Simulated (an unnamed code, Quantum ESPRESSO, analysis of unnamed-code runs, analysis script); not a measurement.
# Where V_P puts its levels in AlP (F-43m) (Quantum ESPRESSO)

At which Fermi levels does V_P in AlP (F-43m) change its charge? Model: a cell of 54 host atoms with 1 P taken out.

Calculated with Quantum ESPRESSO 7.5; Quantum ESPRESSO plane-wave DFT, PBEsol, GBRV 1.5 PBEsol potentials.

## (1) Starting point

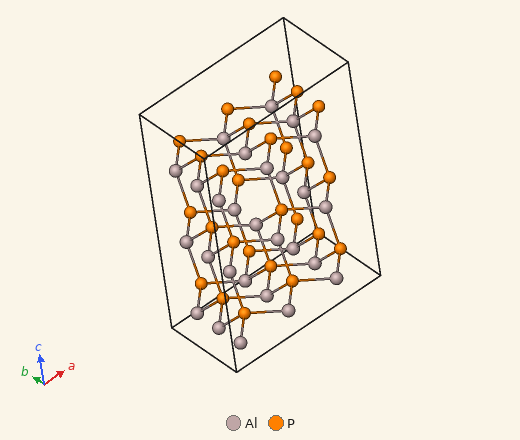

Start, viewed slightly off an axis; aluminium light grey, phosphorus orange.

The cell holds 53 atoms: 27 Al and 26 P. Cell: a = 11.598 Å, b = 11.598 Å, c = 11.598 Å, α = 60.0°, β = 60.0°, γ = 60.0°. It derives from AlP (space group F-43m). Nearest the centre at fractional (0.417, 0.417, 0.417): Al28 at 2.37 Å, Al32 at 2.37 Å, Al44 at 2.37 Å, Al27 at 2.37 Å, P24 at 3.87 Å, P16 at 3.87 Å, P10 at 3.87 Å, P12 at 3.87 Å.

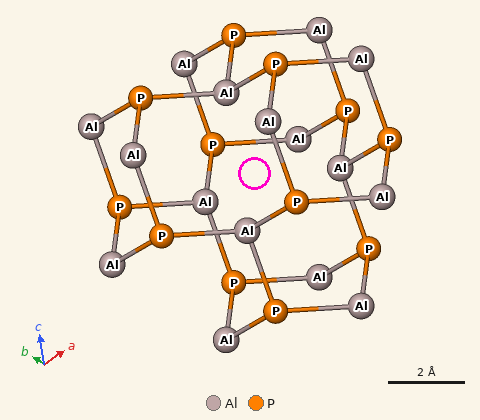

The atoms within 5 Å of the centre. A ring marks the centre wherever it is empty.

As a file:

```xyz
53
Lattice="0.0000 8.2014 8.2014 8.2014 0.0000 8.2014 8.2014 8.2014 0.0000" Properties=species:S:1:pos:R:3 pbc="T T T"
Al    0.0000    0.0000    0.0000
P     1.3669    1.3669    1.3669
Al    2.7338    2.7338    0.0000
P     4.1007    4.1007    1.3669
Al    5.4676    5.4676    0.0000
P     6.8345    6.8345    1.3669
Al    2.7338    0.0000    2.7338
P     4.1007    1.3669    4.1007
Al    5.4676    2.7338    2.7338
P     6.8345    4.1007    4.1007
Al    8.2014    5.4676    2.7338
P     9.5683    6.8345    4.1007
Al    5.4676    0.0000    5.4676
P     6.8345    1.3669    6.8345
Al    8.2014    2.7338    5.4676
P     9.5683    4.1007    6.8345
Al   10.9352    5.4676    5.4676
P    12.3020    6.8345    6.8345
Al    0.0000    2.7338    2.7338
P     1.3669    4.1007    4.1007
Al    2.7338    5.4676    2.7338
P     4.1007    6.8345    4.1007
Al    5.4676    8.2014    2.7338
P     6.8345    9.5683    4.1007
Al    2.7338    2.7338    5.4676
P     4.1007    4.1007    6.8345
Al    5.4676    5.4676    5.4676
Al    8.2014    8.2014    5.4676
P     9.5683    9.5683    6.8345
Al    5.4676    2.7338    8.2014
P     6.8345    4.1007    9.5683
Al    8.2014    5.4676    8.2014
P     9.5683    6.8345    9.5683
Al   10.9352    8.2014    8.2014
P    12.3020    9.5683    9.5683
Al    0.0000    5.4676    5.4676
P     1.3669    6.8345    6.8345
Al    2.7338    8.2014    5.4676
P     4.1007    9.5683    6.8345
Al    5.4676   10.9352    5.4676
P     6.8345   12.3020    6.8345
Al    2.7338    5.4676    8.2014
P     4.1007    6.8345    9.5683
Al    5.4676    8.2014    8.2014
P     6.8345    9.5683    9.5683
Al    8.2014   10.9352    8.2014
P     9.5683   12.3020    9.5683
Al    5.4676    5.4676   10.9352
P     6.8345    6.8345   12.3020
Al    8.2014    8.2014   10.9352
P     9.5683    9.5683   12.3020
Al   10.9352   10.9352   10.9352
P    12.3020   12.3020   12.3020
```

Known beforehand: the electronic dielectric constant, 8.58, and the static one, 10.80, from a response run on this crystal (DFPT, PBEsol, ph.x of Quantum ESPRESSO) at that run's own cell.

The cell's shortest repeat is 11.6 Å.

## (2) Quantum ESPRESSO: the charge states

Each charge needs its own total energy at its own relaxed structure. Quantum ESPRESSO starts from the structures that the unnamed code relaxed in the same cell. A uniform background keeps charged cells neutral.

Method: Quantum ESPRESSO plane-wave DFT, PBEsol, GBRV 1.5 PBEsol potentials. One state in full; the table below says how the others differ.

The input, pw.in:

```
&CONTROL
  calculation = 'relax'
  prefix = 'pwscf'
  outdir = './tmp'
  pseudo_dir = './pseudo'
  tprnfor = .true.
  disk_io = 'low'
  nstep = 70
  forc_conv_thr = 0.00078
  etot_conv_thr = 0.0001
/
&SYSTEM
  ibrav = 0
  nat = 53
  ntyp = 2
  ecutwfc = 40
  ecutrho = 324
  nbnd = 110
  occupations = 'fixed'
  tot_charge = -1
  nosym = .true.
/
&ELECTRONS
  conv_thr = 5d-08
  electron_maxstep = 100
  mixing_beta = 0.5
/
&IONS
  ion_dynamics = 'bfgs'
/
ATOMIC_SPECIES
Al    26.9815 al_pbesol_v1.uspp.F.UPF
P     30.9738 p_pbesol_v1.5.uspp.F.UPF
CELL_PARAMETERS angstrom
   0.0000000000    8.2013632410    8.2013632410
   8.2013632410    0.0000000000    8.2013632410
   8.2013632410    8.2013632410    0.0000000000
ATOMIC_POSITIONS crystal
Al    -0.0008859859   -0.0009907251    0.0012750090
P      0.0832139758    0.0829946386    0.0838141556
[... 9 atom lines left out ...]
P      0.0792666135    0.4172668975    0.7477254078
[... 3 atom lines left out ...]
P      0.1077396405    0.7391406646    0.4111945305
[... 7 atom lines left out ...]
P      0.4174518185    0.0790533668    0.7476969758
[... 1 atom line left out ...]
P      0.4083050668    0.4081345725    0.1094543633
Al     0.3244498660    0.3244109519    0.3805536040
Al     0.3279261675    0.3277330604    0.6237186980
P      0.4087069916    0.4084633750    0.7364831362
[... 1 atom line left out ...]
P      0.4206818755    0.7482501457    0.0827977683
Al     0.3773167434    0.6344087157    0.3335713284
[... 6 atom lines left out ...]
P      0.7394410122    0.1075105767    0.4112430244
[... 3 atom lines left out ...]
P      0.7485362002    0.4204746282    0.0828328896
Al     0.6346278706    0.3770524264    0.3336377947
[... 8 atom lines left out ...]
P      0.7546345924    0.7545101658    0.7418143912
K_POINTS crystal
1
0.25 0.25 0.25 1.0
```

The input, pp_potential.in:

```
&INPUTPP
  prefix = 'pwscf'
  outdir = './tmp'
  filplot = 'potential.dat'
  plot_num = 11
/
&PLOT
  nfile = 1
  filepp(1) = 'potential.dat'
  iflag = 3
  output_format = 6
  fileout = 'potential.cube'
/
```

Launch:

```
> OMP_NUM_THREADS=1 mpirun -n 4 pw.x -in pw.in > pw.out
> OMP_NUM_THREADS=1 mpirun -n 4 pp.x -in pp_potential.in > pp_potential.out
```

The log of the run:

```text
[shortened: banners, details of potentials and solvers, and blank lines are left out]
     bravais-lattice index     =            0
     lattice parameter (alat)  =      21.9179  a.u.
     unit-cell volume          =    7445.3435 (a.u.)^3
     number of atoms/cell      =           53
     number of atomic types    =            2
     number of electrons       =       212.00
     number of Kohn-Sham states=          110
     kinetic-energy cutoff     =      40.0000  Ry
     charge density cutoff     =     324.0000  Ry
     scf convergence threshold =      5.0E-08
     mixing beta               =       0.5000
     number of iterations used =            8  plain     mixing
     energy convergence thresh.=      1.0E-04
     force convergence thresh. =      7.8E-04
     Exchange-correlation= SLA  PW   PSX  PSC
                           (   1   4  10   8   0   0   0)
     nstep                     =           70
     crystal axes: (cart. coord. in units of alat)
               a(1) = (   0.000000   0.707107   0.707107 )
               a(2) = (   0.707107   0.000000   0.707107 )
               a(3) = (   0.707107   0.707107   0.000000 )
     PseudoPot. # 1 for Al read from file:
     al_pbesol_v1.uspp.F.UPF
     Pseudo is Ultrasoft + core correction, Zval =  3.0
[...]
PseudoPot. # 2 for P  read from file:
     p_pbesol_v1.5.uspp.F.UPF
     Pseudo is Ultrasoft + core correction, Zval =  5.0
[...]
atomic species   valence    mass     pseudopotential
     Al                3.00    26.98150     Al( 1.00)
     P                 5.00    30.97380     P ( 1.00)
     No symmetry found
     site n.     atom                  positions (alat units)
         1        Al     tau(   1) = (   0.0002010   0.0002751  -0.0013270  )
[...]
number of k points=     1
                       cart. coord. in units 2pi/alat
        k(    1) = (   0.1767767   0.1767767   0.1767767), wk =   2.0000000
     Dense  grid:   733645 G-vectors     FFT dimensions: ( 125, 125, 125)
     Smooth grid:   254491 G-vectors     FFT dimensions: (  90,  90,  90)
     starting charge     210.9324, renormalised to     212.0000
     Self-consistent Calculation
     iteration #  1     ecut=    40.00 Ry     beta= 0.50
     total energy              =    -583.19091758 Ry
     estimated scf accuracy    <       2.36359576 Ry
     iteration #  2     ecut=    40.00 Ry     beta= 0.50
[...]
total energy              =    -583.58042318 Ry
     estimated scf accuracy    <       0.00000038 Ry
     iteration # 12     ecut=    40.00 Ry     beta= 0.50
[...]
k = 0.1768 0.1768 0.1768 ( 31782 PWs)   bands (ev):
    -6.5802  -6.0060  -5.6816  -5.6644  -5.6561  -5.4722  -5.4601  -5.4197
[...]
highest occupied, lowest unoccupied level (ev):     5.8120    6.6259
!    total energy              =    -583.58042323 Ry
     estimated scf accuracy    <       0.00000003 Ry
[...]
convergence has been achieved in  12 iterations
     Forces acting on atoms (cartesian axes, Ry/au):
     atom    1 type  1   force =    -0.00008165   -0.00006566    0.00007211
[...]
Total force =     0.001976     Total SCF correction =     0.000381
[...]
bfgs converged in   1 scf cycles and   0 bfgs steps
[...]
End of BFGS Geometry Optimization
     Final energy             =    -583.5804232289 Ry
[...]
ATOMIC_POSITIONS (crystal)
Al              -0.0008859859       -0.0009907251        0.0012750090
[...]
JOB DONE.
```

Wall time 42 s (4 MPI ranks of AMD EPYC 9R45, shared host); peak memory 3.3 GiB.

The runs, on 4 MPI ranks of AMD EPYC 9R45, shared host:

| charge | moment held (μB) | k-points | occupations | outcome | force calls | largest force component (eV/Å) | time |
| --- | --- | --- | --- | --- | --- | --- | --- |
| −1 | no spin | one point at (¼, ¼, ¼) | fixed | converged | 1 | 0.013 | 42 s |
| −1 | no spin | 2×2×2 shifted by half a step | fixed | converged | 1 | 0.24 | 1.8 min |
| +1 | no spin | one point at (¼, ¼, ¼) | fixed | converged | 1 | 0.014 | 47 s |
| +1 | no spin | 2×2×2 shifted by half a step | fixed | converged | 1 | 0.100 | 2.2 min |
| +3 | no spin | one point at (¼, ¼, ¼) | 0.01 eV wide | converged | 1 | 0.013 | 51 s |
| +3 | no spin | 2×2×2 shifted by half a step | 0.01 eV wide | converged | 1 | 0.23 | 2.5 min |
| +2 | 1 | one point at (¼, ¼, ¼) | 0.01 eV wide | converged | 1 | 0.0082 | 86 s |
| +2 | 1 | 2×2×2 shifted by half a step | 0.01 eV wide | converged | 1 | 0.25 | 4.3 min |
| 0 | 1 | one point at (¼, ¼, ¼) | fixed | converged | 1 | 0.010 | 80 s |
| 0 | 1 | 2×2×2 shifted by half a step | fixed | converged | 1 | 0.17 | 3.9 min |

## (3) Corrections and levels

A charged cell interacts with its periodic copies and the background. The energy of a point charge, screened by the host's static dielectric constant, removes the leading part. The potential at far atoms (Gaussian weight of 0.7 Å), less the host's and less the model's, gives a shift, which enters times the charge.

The host is the defect-free supercell at the same k-points; band edges come from the unit cell, dense mesh. Chemical potentials: Al (fcc) and P (black phosphorus), in the same program.

Quantum ESPRESSO, by state, in eV:

| charge | moment (μB) | energy over the host, electrons at the valence top | point-charge term | shift at far sites | its spread | correction |
| --- | --- | --- | --- | --- | --- | --- |
| −1 | 0 | 215.772 | 0.186 | -0.117 | 0.022 | 0.304 |
| +1 | 0 | 213.608 | 0.186 | -0.213 | 0.019 | -0.027 |
| +3 | 0 | 214.280 | 1.677 | -0.330 | 0.021 | 0.688 |
| +2 | 1 | 213.882 | 0.745 | -0.251 | 0.033 | 0.244 |
| 0 | 1 | 214.822 | 0.000 | -0.163 | 0.035 | 0.000 |

Potentials at atomic sites for charge −1, some of the atoms:

| atom | distance from the model charge, at the starting site (Å) | potential less the host's (eV) | point-charge model (eV) |
| --- | --- | --- | --- |
| Al28 | 2.001 | 0.303 | 0.304 |
| Al27 | 2.123 | 0.269 | 0.267 |
| P26 | 3.664 | 0.057 | 0.026 |
| P43 | 3.861 | -0.039 | 0.011 |
| P10 | 3.920 | -0.147 | 0.007 |
| P45 | 3.933 | -0.150 | 0.007 |
| Al34 | 4.446 | -0.132 | -0.024 |
| Al38 | 4.458 | -0.147 | -0.024 |
| Al48 | 4.611 | -0.113 | -0.031 |
| Al50 | 4.647 | -0.166 | -0.032 |
| P18 | 5.444 | -0.151 | -0.062 |
| P49 | 5.499 | -0.167 | -0.063 |
| Al19 | 5.952 | -0.133 | -0.052 |
| Al21 | 5.955 | -0.201 | -0.052 |
| P51 | 6.635 | -0.178 | -0.063 |
| P20 | 6.676 | -0.202 | -0.063 |
| Al52 | 7.089 | -0.184 | -0.065 |
| Al5 | 7.097 | -0.203 | -0.077 |

Levels between the charges obtained, the lowest state of each, in eV from the valence top:

| level | corrected | uncorrected |
| --- | --- | --- |
| (+3/+2) | -0.841 | -0.397 |
| (+2/+1) | -0.545 | -0.275 |
| (+1/0) | 1.240 | 1.214 |
| (0/−1) | 1.254 | 0.950 |

Limit set by the element alone; other compounds of these elements are not counted. Chemical potentials from the elements' reference states: Al 0.00 eV, P -1.14 eV. Formation energy by charge state (Al-rich; gap 1.45 eV):

| charge | at valence top (eV) | at conduction bottom (eV) | correction included (eV) |
| --- | --- | --- | --- |
| +3 | 3.23 | 7.58 | 0.69 |
| +2 | 2.39 | 5.29 | 0.24 |
| +1 | 1.84 | 3.29 | -0.03 |
| 0 | 3.08 | 3.08 | 0.00 |
| −1 | 4.34 | 2.89 | 0.30 |

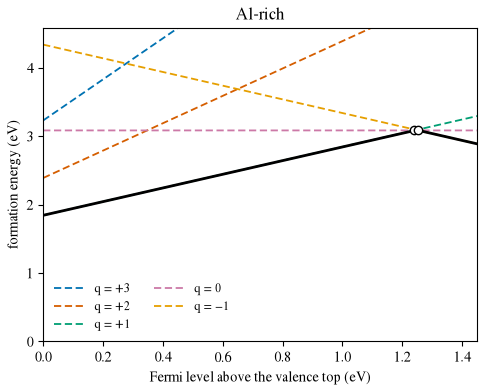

Formation energy against Fermi level; the thick line follows the lowest charge state and circles mark the transition levels.

Limit set by the element alone; other compounds of these elements are not counted. Chemical potentials from the elements' reference states: P 0.00 eV, Al -1.14 eV. Formation energies (P-rich), with the Fermi level at the valence top and at the conduction bottom (gap 1.45 eV):

| charge | at valence top (eV) | at conduction bottom (eV) | correction included (eV) |
| --- | --- | --- | --- |
| +3 | 4.37 | 8.72 | 0.69 |
| +2 | 3.53 | 6.43 | 0.24 |
| +1 | 2.99 | 4.44 | -0.03 |
| 0 | 4.23 | 4.23 | 0.00 |
| −1 | 5.48 | 4.03 | 0.30 |

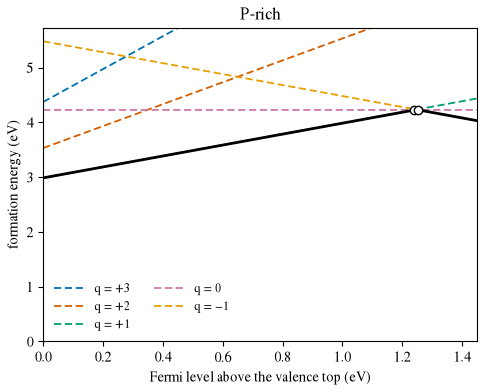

Formation energy against Fermi level; the thick line follows the lowest charge state and circles mark the transition levels.

## (4) Outcome

```yaml
gap_of_the_host: 1.45 eV
formation_energy_at_charge_plus_1_fermi_level_at_the_valence_top_the_exchanged_atoms_from_their_elements: 2.99 eV
formation_energy_at_charge_0_fermi_level_at_the_valence_top_the_exchanged_atoms_from_their_elements: 4.23 eV
formation_energy_at_charge_minus_1_fermi_level_at_the_valence_top_the_exchanged_atoms_from_their_elements: 5.48 eV
```

With Quantum ESPRESSO, V_P has (+1/0) at 1.24 and (0/−1) at 1.25 eV from the valence top, in doubt (see the remarks), in a gap of 1.45 eV (charges −1 to +3 were run). The largest correction, 0.688 eV at charge +3, is 1.677 eV from the point charge and -0.989 eV from the shift. Of the steps between neighbouring charges, (+3/+2) (-0.84 eV) and (+2/+1) (-0.55 eV) lie outside the gap. Where such a step puts a carrier into a host band, it costs more at these k-points than at the band edge (no band-filling term is applied), and its value means little; where the carrier stays bound, the too small gap or a large relaxation puts the step outside. (+1/0) stands at 1.24 eV corrected and at 1.38 eV with the shift of the neutral cell alone; the second value is within 0.25 eV of a band edge or past it. The correction assumes a bound carrier. At charge +2 and +3 the lowest empty level stands within 0.1 eV of the host's valence top or under it, so that hole isn't clearly bound. The largest move off an ideal site is 0.1 Å at charge +3 and 0.6 Å at −1; each charge was relaxed from one start, so a lower structure may have been missed. At the relaxations' single k-point the defect-free supercell missed the unit cell's energy by 0.09 eV an atom, so the energies were taken again on a 2×2×2 mesh, where forces reach 0.25 eV/Å: the structures are not quite minima there. Limits: PBEsol makes the gap too small and tends to spread out bound carriers; force components of up to 0.25 eV/Å remain in a run at the final settings.

[Logs are printed without paths, hosts, clocks, repeated set-up lines and the standing remarks that a program may print on its own settings, such as how far it seeks lower states.]

[Hosts, paths, dates, database ids (printed as entryN), source tags and the programs' standing remarks are cut or masked in the printed files.]

[Where a table of states has a column of steps, it counts the stored structures, which are thinned; the runs took as many ionic steps or more.]

[For some hosts the program warned that the k-mesh of the response run may be too coarse for force constants and the static dielectric constant; such warnings are not shown here.]
